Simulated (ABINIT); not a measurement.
CdF2 (Fm-3m), treated twice.

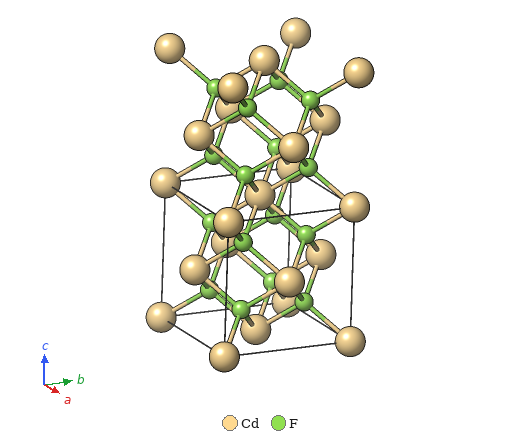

The structure (cadmium orange, fluorine green). 1×1×2 conventional cells are drawn. Some periodic images of atoms are drawn too.

The structure is cubic, space group Fm-3m (No. 225). Conventional cell: a = 5.388 Å, b = 5.388 Å, c = 5.388 Å, α = 90.00°, β = 90.00°, γ = 90.00°. Nearest to Cd lie 8 F at 2.33 Å. F has 4 Cd at 2.33 Å nearest. Farther neighbours and most contacts between anions are not listed.

```xyz
3
Lattice="0.0000 2.6940 2.6940 2.6940 0.0000 2.6940 2.6940 2.6940 0.0000" Properties=species:S:1:pos:R:3 pbc="T T T"
Cd    0.0000    0.0000    0.0000
F     1.3470    1.3470    1.3470
F     4.0410    4.0410    4.0410
```

The cell and positions come from the Crystallography Open Database and are kept as given unless a step says otherwise.

The first (ABINIT, G0W0 on PBE, norm-conserving files, 4×4×4 mesh, 119 bands, screening to 163.3 eV, Godby-Needs plasmon pole) moved the gap on the mesh from 3.12 eV to 5.31 eV.

**Question.** What gap does the second give (ABINIT, evGW0 on PBE, norm-conserving files, 4×4×4 mesh, 119 bands, screening to 163.3 eV, Godby-Needs plasmon pole, carried to self-consistency)?

5.71 eV, that is +0.40 eV from the first. Updating the levels in G widens the gap a little.

The 4×4×4 mesh is coarse for this cell, which bears on the long-range parts of exchange and screening.

A d shell, filled or nearly so, lies near the gap. One-shot GW converges very slowly in bands there, not always from below, and on a semilocal start the gap tends to come out low; starts rich in exact exchange can overshoot instead.

Measured cost of this study's runs, whether or not they are used above (ABINIT, PBE, CdF2, 3 atoms, cutoff 47 Ha), all on 4 MPI ranks of Arm Neoverse V1, shared host:

| run | k-mesh | bands | screening cutoff | frequencies | runs | wall time |
| --- | --- | --- | --- | --- | --- | --- |
| SCF | 6×6×6 | – | – | – | 1 | 17 s |
| states at fixed density | 4×4×4 | 127 | – | – | 1 | 1.7 min |
| screening | 4×4×4 | 119 | 6 Ha | plasmon pole | 1 | 44 s |
| G0W0 self-energy | 4×4×4 | 119 | 6 Ha | plasmon pole | 1 | 9.5 s |
| evGW0 self-energy, one cycle | 4×4×4 | 119 | 6 Ha | plasmon pole | 4 | 3.1 min each |

Each time is that of one step. Some steps read the files of earlier runs, which need not all be listed here.

[Paths, hosts, dates, memory and timing lines, banners, echoed tables and standing remarks are left out of the program output.]

[Logs are printed without paths, hosts, clocks, repeated set-up lines and the standing remarks that a program may print on its own settings, such as how far it seeks lower states.]

[Runs of the session that timed out or met a known fault of the program may be left out.]

[Hosts, paths, dates, database ids (printed as entryN), source tags and the programs' standing remarks are cut or masked in the printed files.]

[G0W0 gaps are taken among the corrected bands and points alone; a level outside them can change the order at an edge.]

[Where the unnamed code stands beside ABINIT at settings called matched, ABINIT's density can come from a denser mesh and the files from another edition; pairs whose starting gaps differed by over 0.03 eV were left out, so agreement reads better than it is.]
